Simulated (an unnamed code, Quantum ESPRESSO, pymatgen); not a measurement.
## Which functional reproduces the cell of LiNbO3?

A determination of LiNbO3 (doi:10.1107/S0108768193012820, 1994; from the Crystallography Open Database) has the symmetry R3c by its coordinates and, in the standard setting, a = 5.1513 Å, c = 13.8654 Å, at 300 K. Of 4 other database entries left by a screen for date, conditions and known doubts (one for each paper, copies merged, outliers from papers on other subjects dropped), 4 agree within 0.3 % on the edges; their volumes differ by -0.6 to 0.0 %. The database also has entries of this formula in R-3c and R-3, which weren't examined. The runs start from another database entry of the same phase, not among these (a = 5.1516 Å, c = 13.8690 Å). The calculations give a static lattice, without the thermal and zero-point expansion that the measured cell holds, so a cell somewhat smaller than measured can be the better one. How near does each level of theory come, and at what cost?

Main program and level: unnamed code; plane-wave DFT, scalar-relativistic, without spin-orbit coupling; levels PBE, LDA, PBEsol, r2SCAN, PBE-D3(BJ), PBE-D4 and r2SCAN+rVV10, program as each step says.

### 1. The starting structure

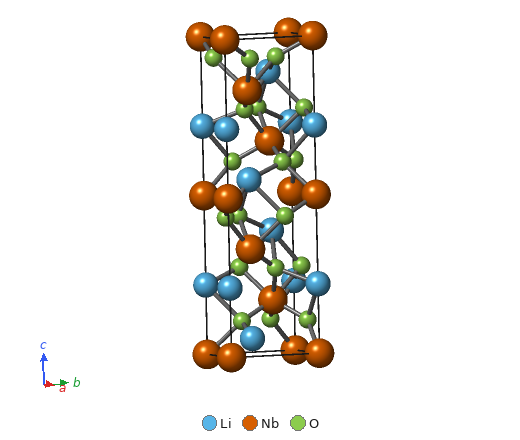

Start, viewed slightly off an axis; lithium blue, niobium orange, oxygen green. This picture shows the conventional cell, with its axes. Bonds to atoms that aren't drawn are left out. Some periodic images of atoms are drawn too.

### 2. PBE, the base run

The work starts with PBE at the base settings of this series. The cutoff is 420 eV.

input.yaml reads:

```yaml
crystal:
  lattice:
    - [2.5758, 1.4871388234, 4.623]
    - [-2.5758, 1.4871388234, 4.623]
    - [0.0, -2.9742776468, 4.623]
  atoms:
    - { symbol: Li, position: [0.2815, 0.2815, 0.2815] }
    - { symbol: Li, position: [0.7815, 0.7815, 0.7815] }
    - { symbol: Nb, position: [5.5e-05, 5.5e-05, 5.5e-05] }
    - { symbol: Nb, position: [0.500055, 0.500055, 0.500055] }
    - { symbol: O, position: [0.11231, 0.35836, 0.71959] }
    - { symbol: O, position: [0.71959, 0.11231, 0.35836] }
    - { symbol: O, position: [0.35836, 0.71959, 0.11231] }
    - { symbol: O, position: [0.21959, 0.85836, 0.61231] }
    - { symbol: O, position: [0.85836, 0.61231, 0.21959] }
    - { symbol: O, position: [0.61231, 0.21959, 0.85836] }
kpoints:
  mp_grid: { grid: [6, 6, 6] }
scf:
  occupations: { method: fermi_dirac, width: 0.05 }
hamiltonian:
  xc: pbe
  pseudopotentials: { kind: paw, paw: { folder: soft_1 } }
relax:
  f_tol: 0.01
  max_steps: 60
  cell: { stress_tol: 0.02 }
output:
  forces: true
  stress: true
  write_density: true
  write_potential: true
  elf: true
  volumetric_format: npy
```

Launch:

```console
dft run input.yaml --threads 8 --pin off --max-ram 16384MiB --backend cpu --events-out ev --progress --plain --runs-dir out
```

Numbers of over 12 decimals in the logs are rounded to 6 here.

Output:

```text
Engine: dft, aarch64-unknown-linux-gnu
Pseudopotentials: kind: paw
Pseudopotential: Li, paw, valence charge 3, recommended cutoff 420 eV (normal), soft_1/Li.paw
Pseudopotential: Nb, paw, valence charge 13, recommended cutoff 420 eV (normal), soft_1/Nb.paw
Pseudopotential: O, paw, valence charge 6, recommended cutoff 420 eV (normal), soft_1/O.paw
Functional definition: PBE
  parameter kappa = 0.804
  parameter beta = 0.066725
  exchange = pbe_x(kappa = kappa, mu = beta*pi^2/3)
  correlation = pbe_c(beta = beta)
Crystal: 10 atoms, lattice volume = 106.252 Å³
Basis set: ecut = 420 eV, 2091 PW (Γ), exchange–correlation on 80×80×80 points (8 copies of the dense FFT grid, shifted against one another)
Bands: 44, of which v1, the nominal top of the filled ones, is band 34 counted from 1 (33 counted from 0)
Symmetry: 6 space group operations
Space group: R3c (ITA 161), of the structure as read, at distance tolerance 4.7e-5 Å
k-points: 32 of 216 (time reversal used)
Non-local potential: Li, projectors of the file, l = 0: 3, l = 1: 2, l = 2: 1
Non-local potential: Nb, projectors of the file, l = 0: 3, l = 1: 2, l = 2: 2, l = 3: 1
Non-local potential: O, projectors of the file, l = 0: 2, l = 1: 2, l = 2: 1
PAW form: soft (Blöchl's): semilocal exchange-correlation on the pseudo side does not see the compensation charge
PAW one-centre angular grid: Li, 110 points (default); XC on 96 Gauss nodes
PAW one-centre angular grid: Nb, 590 points (default); XC on 64 Gauss nodes
PAW one-centre angular grid: O, 110 points (default); XC on 64 Gauss nodes
Initial density: superposition of atomic densities (chi_scale 0.1, normalization cell, long waves kept (reshape's long-wave potential 0.00 eV rms))
Initial wavefunctions: pseudopotential atomic-orbital guess
Functional: x = pbe(κ = 0.804, μ = 0.219515), c = pbe(β = 0.066725)
SCF iter   1: F=—  HF=-12931.265660 eV  |F-HF|=—  |Δ(HF+E_count)|=         —  Δρ=9.52e-2  dr2=9.93e0  ethr=3.10e-3  ⟨swp⟩=6.3  Hψ=5725  notcnv=0
preconditioner: auto → Resta (q_TF=auto, 2.533 Å⁻¹)  ε∞=4.9  [insulator: Δε(μ)=4.989 eV  Ē_g=12.670 eV  σ=0.050 eV  W_gap=1.00  n_scr=26 (ndim 8)  ℏωp=25.0 eV  f_vac=0.000  D(μ)=0.00/eV (n_scr^D=0)  ε∞_Penn≈4.9]
SCF iter   2: F=—  HF=-12929.577888 eV  |F-HF|=—  |Δ(HF+E_count)|=    1.69e0  Δρ=4.65e-2  dr2=9.79e-1  ethr=3.10e-3  ⟨swp⟩=2.7  Hψ=2664  notcnv=0  defer=125
SCF iter   3: F=—  HF=-12929.495916 eV  |F-HF|=—  |Δ(HF+E_count)|=   8.20e-2  Δρ=2.23e-2  dr2=2.82e-1  ethr=1.44e-3  ⟨swp⟩=2.0  Hψ=2054  notcnv=0  defer=125
SCF iter   4: F=—  HF=-12929.522609 eV  |F-HF|=—  |Δ(HF+E_count)|=   2.67e-2  Δρ=5.78e-3  dr2=2.28e-2  ethr=4.14e-4  ⟨swp⟩=3.0  Hψ=2504  notcnv=0  defer=125
SCF iter   5: F=—  HF=-12929.529224 eV  |F-HF|=—  |Δ(HF+E_count)|=   6.61e-3  Δρ=8.78e-4  dr2=8.16e-4  ethr=3.35e-5  ⟨swp⟩=2.0  Hψ=2003  notcnv=0  defer=125
SCF iter   6: F=—  HF=-12929.529690 eV  |F-HF|=—  |Δ(HF+E_count)|=   4.66e-4  Δρ=1.63e-4  dr2=3.96e-5  ethr=1.20e-6  ⟨swp⟩=2.2  Hψ=2047  notcnv=0  defer=125
SCF iter   7: F=—  HF=-12929.529723 eV  |F-HF|=—  |Δ(HF+E_count)|=   3.29e-5  Δρ=4.13e-5  dr2=2.38e-6  ethr=5.83e-8  ⟨swp⟩=2.0  Hψ=2074  notcnv=0  defer=125
SCF iter   8: F=-12929.529725 eV  HF=-12929.529725 eV  |F-HF|=7.43e-8  |Δ(HF+E_count)|=   1.65e-6  Δρ=7.11e-6  dr2=6.63e-8  ethr=1.47e-10  ⟨swp⟩=7.0  Hψ=9003  notcnv=0
SCF 1 converged in 8 iterations: F = -12929.529725 eV  dr2 = 6.63e-8
  greatest PAW one-centre occupation: 1.000 electrons in one spin orbital (limit 2), on the Li atom at site 1 (counted from 0), in its partial waves of l = 0
relax step   1: F+E_penalty+E_count = -12929.52972483 eV  Δ(F+E_penalty+E_count) = +0.000e0 eV  max|allowed force component| = 1.994e-1 eV/Å  Δτ_max = 0.0000 Å  P = +4.640 GPa  Ω = 106.252 Å³  (8 SCF iters, dr2 threshold 1.00e-7 eV, accepted)
[... from here on, the SCF cycles and remarks between the steps are left out ...]
relax step   2: F+E_penalty+E_count = -12929.55966384 eV  Δ(F+E_penalty+E_count) = -2.994e-2 eV  max|allowed force component| = 1.291e-1 eV/Å  Δτ_max = 0.0108 Å  P = +0.088 GPa  Ω = 108.454 Å³  energy of the carried Pulay correction = -5.053e-3 eV  (6 SCF iters, dr2 threshold 1.00e-6 eV, accepted)
relax step   3: F+E_penalty+E_count = -12929.56029003 eV  Δ(F+E_penalty+E_count) = -6.262e-4 eV  max|allowed force component| = 9.605e-2 eV/Å  Δτ_max = 0.0048 Å  P = -0.036 GPa  Ω = 108.644 Å³  energy of the carried Pulay correction = -5.484e-3 eV  (4 SCF iters, dr2 threshold 1.00e-6 eV, accepted)
relax step   4: F+E_penalty+E_count = -12929.56063388 eV  Δ(F+E_penalty+E_count) = -3.438e-4 eV  max|allowed force component| = 4.268e-2 eV/Å  Δτ_max = 0.0051 Å  P = -0.072 GPa  Ω = 108.860 Å³  energy of the carried Pulay correction = -5.975e-3 eV  (5 SCF iters, dr2 threshold 5.77e-7 eV, accepted)
relax step   5: F+E_penalty+E_count = -12929.56072959 eV  Δ(F+E_penalty+E_count) = -9.571e-5 eV  max|allowed force component| = 1.451e-2 eV/Å  Δτ_max = 0.0015 Å  P = -0.023 GPa  Ω = 108.909 Å³  energy of the carried Pulay correction = -6.086e-3 eV  (5 SCF iters, dr2 threshold 1.14e-7 eV, accepted)
relax step   6: F+E_penalty+E_count = -12929.56078617 eV  Δ(F+E_penalty+E_count) = -5.658e-5 eV  max|allowed force component| = 3.582e-3 eV/Å  Δτ_max = 0.0025 Å  P = -0.055 GPa  Ω = 108.910 Å³  energy of the carried Pulay correction = -6.088e-3 eV  (5 SCF iters, dr2 threshold 1.32e-8 eV, accepted)
relax step   7: F+E_penalty+E_count = -12929.56088868 eV  Δ(F+E_penalty+E_count) = -1.025e-4 eV  max|allowed force component| = 9.434e-4 eV/Å  Δτ_max = 0.0006 Å  P = -0.003 GPa  Ω = 108.871 Å³  energy of the carried Pulay correction = -5.998e-3 eV  (5 SCF iters, dr2 threshold 1.08e-8 eV, accepted)
relax step   8: F+E_penalty+E_count = -12929.56771647 eV  Δ(F+E_penalty+E_count) = -6.828e-3 eV  max|allowed force component| = 1.115e-3 eV/Å  Δτ_max = 0.0000 Å  P = +0.120 GPa  Ω = 108.871 Å³  stress off target by 1.29e-1 GPa  SCF on the basis re-selected at this cell (its energy is not comparable with the rows above)  (6 SCF iters)
relax step   9: F+E_penalty+E_count = -12929.56751518 eV  Δ(F+E_penalty+E_count) = +2.013e-4 eV  max|allowed force component| = 1.256e-3 eV/Å  Δτ_max = 0.0007 Å  P = -0.003 GPa  Ω = 108.976 Å³  energy of the carried Pulay correction = -2.405e-4 eV  (5 SCF iters, dr2 threshold 4.13e-8 eV, accepted)
relax step  10: F+E_penalty+E_count = -12929.56784911 eV  Δ(F+E_penalty+E_count) = -3.339e-4 eV  max|allowed force component| = 1.239e-3 eV/Å  Δτ_max = 0.0000 Å  P = -0.001 GPa  Ω = 108.976 Å³  stress off target by 1.86e-3 GPa  SCF on the basis re-selected at this cell (its energy is not comparable with the rows above)  (6 SCF iters)
basis re-selected at this cell: Δ(F+E_penalty+E_count) = -3.339e-4 eV, ΔP = +0.002 GPa vs the last step (what re-selecting the basis moved, of the pressure what is left beyond the Pulay correction that the steps carried, after the strain that the cell walked since its last selection, with what the two solves' SCF thresholds leave and, on support functions, any second-order correction that the steps lacked; it is no m [...]
SCF converged after 6 iterations
Free energy (F): -12929.567849 eV
Harris-Foulkes:  -12929.567849 eV  (|F-HF|=0.00e0)
Internal energy: -12929.567849 eV  (E = F + TS)
E sigma→0 (E₀):  -12929.567849 eV
Fermi energy:    8.680401 eV
--- Per-component energies (eV) ---
  E_band       = -545.734443
  E_kinetic    = 1789.348853
  E_local      = -4253.387815  (includes V_loc(G=0)·N_el)
  E_nonlocal   = 452.915556
  E_hartree    = 1482.503560
  E_xc         = -780.755912
  E_vxc        = -974.462313  (∫ρ·V_xc dr)
  E_paw        = -7184.543091  (= ΣΔE_a)
  E_vpaw       = -525.161071  (= ΣTr[D̂ρ^β])
  E_aug_tail   = 0.005222  (compensation charges beyond the density's cutoff)
  E_ewald      = -4435.654221
  E_smearing   = -0.000000  (= −TS)
  E_closure    = -0.000000  (closes the sum)
  Σ components = -12929.567849   (vs F -12929.567849, Δ=0.00e0)
--- Forces (eV/Å), atoms counted from 1 ---
  atom   1  Li     0.00000000    -0.00000000     0.00055582
  atom   2  Li     0.00000000     0.00000000     0.00055582
  atom   3  Nb     0.00000000     0.00000000     0.00051900
  atom   4  Nb    -0.00000000    -0.00000000     0.00051900
  atom   5  O      0.00118895    -0.00041878    -0.00035828
  atom   6  O     -0.00023180     0.00123905    -0.00035828
  atom   7  O     -0.00095715    -0.00082027    -0.00035828
  atom   8  O      0.00095715    -0.00082027    -0.00035828
  atom   9  O     -0.00118895    -0.00041878    -0.00035828
  atom  10  O      0.00023180     0.00123905    -0.00035828
  max |Σ_I F_I| component: 5.65e-8 eV/Å
--- Stress (GPa, compression-positive) ---
       -0.001859       0.000000      -0.000000
        0.000000      -0.001859      -0.000000
       -0.000000      -0.000000       0.000315
  P = ⅓ Tr σ = -0.0011 GPa (-0.011 kbar)
--- Band table (eV; the first three rows and the last of 32) ---
  k-point 0: bands = [... 30 lower, 6.2010, 6.4051, 6.9002, 6.9002, 10.4941, 10.4941, 10.9536, 11.9861, ... 6 higher]
  k-point 1: bands = [... 30 lower, 6.3881, 6.4703, 6.7736, 6.8168, 10.5296, 10.5456, 10.9406, 11.8661, ... 6 higher]
  k-point 2: bands = [... 30 lower, 6.4397, 6.5594, 6.6782, 6.8117, 10.5418, 10.7729, 11.2535, 11.5156, ... 6 higher]
  k-point 31: bands = [... 30 lower, 6.5926, 6.5926, 6.5926, 6.5926, 11.4663, 11.4663, 11.6680, 11.6680, ... 6 higher]
--- Relaxed structure (8 steps of the walk, 8 accepted, 2 SCFs on fresh bases) ---
  F+E_penalty+E_count = -12929.56784911 eV   max|allowed force component| = 1.239e-3 eV/Å   (the final SCF, on the basis selected at the relaxed cell)
  cell:  # Å, volume = 108.9762 Å³
    - [2.594880, 1.498155, 4.672038]
    - [-2.594880, 1.498155, 4.672038]
    - [2.2667567896600576e-18, -2.996310, 4.672038]
  atoms:
    - { symbol: Li, position: [0.281635, 0.281635, 0.281635] }
    - { symbol: Li, position: [0.781635, 0.781635, 0.781635] }
    - { symbol: Nb, position: [0.000504589, 0.000504589, 0.000504589] }
    - { symbol: Nb, position: [0.500505, 0.500505, 0.500505] }
    - { symbol: O, position: [0.110432, 0.358123, 0.721120] }
    - { symbol: O, position: [0.721120, 0.110432, 0.358123] }
    - { symbol: O, position: [0.358123, 0.721120, 0.110432] }
    - { symbol: O, position: [0.221120, 0.858123, 0.610432] }
    - { symbol: O, position: [0.858123, 0.610432, 0.221120] }
    - { symbol: O, position: [0.610432, 0.221120, 0.858123] }
```

The job ended after 17 s (8 threads of Arm Neoverse V2, shared host; peak memory 0.57 GiB; 2 min of CPU time).

Step by step:

```
step  energy less that of the first step (eV)  largest force component (eV/Å)  pressure (GPa)  volume (Å³)
   1                                   0.0000                          0.1994            4.64       106.25
   2                                  -0.0299                          0.1291            0.09       108.45
   3                                  -0.0306                          0.0960           -0.04       108.64
   4                                  -0.0309                          0.0427           -0.07       108.86
   5                                  -0.0310                          0.0145           -0.02       108.91
   6                                  -0.0311                          0.0036           -0.05       108.91
   7                                  -0.0312                          0.0009            0.00       108.87
  8*                                  -0.0380                          0.0011            0.12       108.87
   9                                  -0.0378                          0.0013            0.00       108.98
 10*                                  -0.0381                          0.0012            0.00       108.98
```

Relaxation steps marked * repeat the geometry before them on a plane-wave basis chosen anew for their cell, so energy and pressure can jump there.

Forces are held to the 6 operations that the run works with; a distortion that breaks them can't arise in this run.

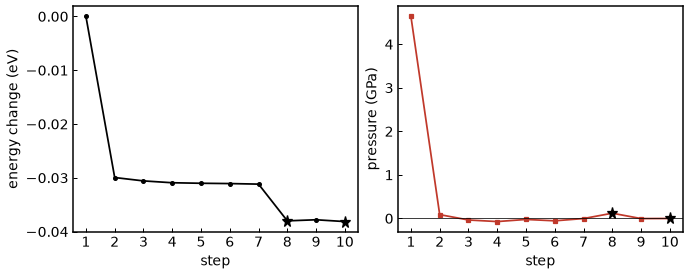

Energy and pressure along the relaxation. Stars mark steps on a basis chosen anew.

```csv
"conventional cell, symmetrised",before,after,change
a (Å),5.152,5.190,+0.7 %
b (Å),5.152,5.190,+0.7 %
c (Å),13.869,14.016,+1.1 %
volume (Å³/atom),10.63,10.90,+2.6 %
```

Final coordinates:

```xyz
10
Lattice="2.5949 1.4982 4.6720 -2.5949 1.4982 4.6720 0.0000 -2.9963 4.6720" Properties=species:S:1:pos:R:3 pbc="T T T"
Li    0.0000    0.0000    3.9474
Li    0.0000    0.0000   10.9555
Nb    0.0000    0.0000    0.0071
Nb    0.0000    0.0000    7.0151
O    -0.6427   -1.4587    5.5582
O     1.5847    0.1727    5.5582
O    -0.9419    1.2860    5.5582
O    -1.6529   -0.2122    7.8942
O     0.6427    1.5376    7.8942
O     1.0102   -1.3254    7.8942
```

Conventional cell: a = 5.1898 Å (+0.75 %), c = 14.0161 Å (+1.09 %); volume 10.898 Å³ an atom.

PBE: volume error +2.6 %.

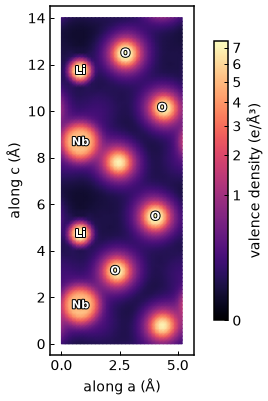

Valence density in the ac plane of the conventional cell at fractional y = 0.000, with atoms of Li and Nb and O within 0.2 Å of it. It is the smooth field of the valence electrons, not physical close to the nuclei. The map starts off the cell's origin, so that atoms lie inside it. The colour scale is stretched toward low values.

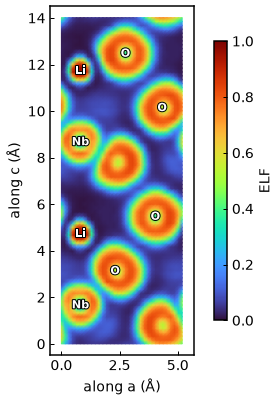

ELF in the ac plane of the conventional cell at fractional y = 0.000, with atoms of Li and Nb and O within 0.2 Å of it. It is the smooth field of the valence electrons, not physical close to the nuclei. The map starts off the cell's origin, so that atoms lie inside it.

### 3. LDA

The local density approximation comes next; it usually gives cells that are too small.

input.yaml: that of step 2 with these lines changed.

```diff
@@ -21,4 +21,4 @@
 hamiltonian:
-  xc: pbe
-  pseudopotentials: { kind: paw, paw: { folder: soft_1 } }
+  xc: lda
+  pseudopotentials: { kind: paw, paw: { folder: soft_1 }, xc_functional: pbe }
 relax:
@@ -30,5 +30 @@
   stress: true
-  write_density: true
-  write_potential: true
-  elf: true
-  volumetric_format: npy
```

Output:

```text
[...]
Crystal: 10 atoms, lattice volume = 106.252 Å³
Basis set: ecut = 420 eV, 2091 PW (Γ)
Bands: 44, of which v1, the nominal top of the filled ones, is band 34 counted from 1 (33 counted from 0)
Symmetry: 6 space group operations
[...]
k-points: 32 of 216 (time reversal used)
[...]
- { symbol: Nb, position: [-0.00143464, -0.00143464, -0.00143464] }
    - { symbol: Nb, position: [0.498565, 0.498565, 0.498565] }
    - { symbol: O, position: [0.106258, 0.366795, 0.718103] }
    - { symbol: O, position: [0.718103, 0.106258, 0.366795] }
    - { symbol: O, position: [0.366795, 0.718103, 0.106258] }
    - { symbol: O, position: [0.218103, 0.866795, 0.606258] }
    - { symbol: O, position: [0.866795, 0.606258, 0.218103] }
    - { symbol: O, position: [0.606258, 0.218103, 0.866795] }
[key lines of the parts left out:]
SCF converged after 6 iterations
Free energy (F): -12631.528060 eV
Fermi energy:    9.234553 eV
P = ⅓ Tr σ = -0.0029 GPa (-0.029 kbar)
```

The job ended after 15 s (8 threads; peak memory 0.52 GiB; 1.9 min of CPU time).

The PAW files were generated with PBE; the program regenerates their frozen core and local potential for this functional.

Conventional cell: a = 5.0665 Å (-1.65 %), c = 13.6889 Å (-1.27 %); volume 10.143 Å³ an atom.

LDA: volume error -4.5 %, against +2.6 % for PBE; the edges move by 2.38 % at most.

### 4. PBEsol

PBEsol weakens the gradient correction of PBE to suit densely packed solids, so it should fall between LDA and PBE.

input.yaml: that of step 3 with these lines changed.

```diff
@@ -21,3 +21,3 @@
 hamiltonian:
-  xc: lda
+  xc: pbesol
   pseudopotentials: { kind: paw, paw: { folder: soft_1 }, xc_functional: pbe }
```

Output:

```text
[...]
Crystal: 10 atoms, lattice volume = 106.252 Å³
Basis set: ecut = 420 eV, 2091 PW (Γ), exchange–correlation on 80×80×80 points (8 copies of the dense FFT grid, shifted against one another)
Bands: 44, of which v1, the nominal top of the filled ones, is band 34 counted from 1 (33 counted from 0)
Symmetry: 6 space group operations
[...]
k-points: 32 of 216 (time reversal used)
[...]
- { symbol: Nb, position: [-0.000604725, -0.000604725, -0.000604725] }
    - { symbol: Nb, position: [0.499395, 0.499395, 0.499395] }
    - { symbol: O, position: [0.110173, 0.360973, 0.719516] }
    - { symbol: O, position: [0.719516, 0.110173, 0.360973] }
    - { symbol: O, position: [0.360973, 0.719516, 0.110173] }
    - { symbol: O, position: [0.219516, 0.860973, 0.610173] }
    - { symbol: O, position: [0.860973, 0.610173, 0.219516] }
    - { symbol: O, position: [0.610173, 0.219516, 0.860973] }
[key lines of the parts left out:]
SCF converged after 5 iterations
Free energy (F): -12772.961164 eV
Fermi energy:    8.996774 eV
P = ⅓ Tr σ = -0.0035 GPa (-0.035 kbar)
```

It took 13 s on 8 threads; peak memory 0.54 GiB; 93 s of CPU time.

Conventional cell: a = 5.1342 Å (-0.33 %), c = 13.8267 Å (-0.28 %); volume 10.521 Å³ an atom.

PBEsol: volume error -0.9 %, against +2.6 % for PBE; the edges move by 1.35 % at most.

(Continued in part 2 of 2.)

[Logs are printed without paths, hosts, clocks, repeated set-up lines and the standing remarks that a program may print on its own settings, such as how far it seeks lower states.]

[Hosts, paths, dates, database ids (printed as entryN), source tags and the programs' standing remarks are cut or masked in the printed files.]

[Quantum ESPRESSO's closing line is left out.]

[This study's Quantum ESPRESSO runs used version 7.5.]
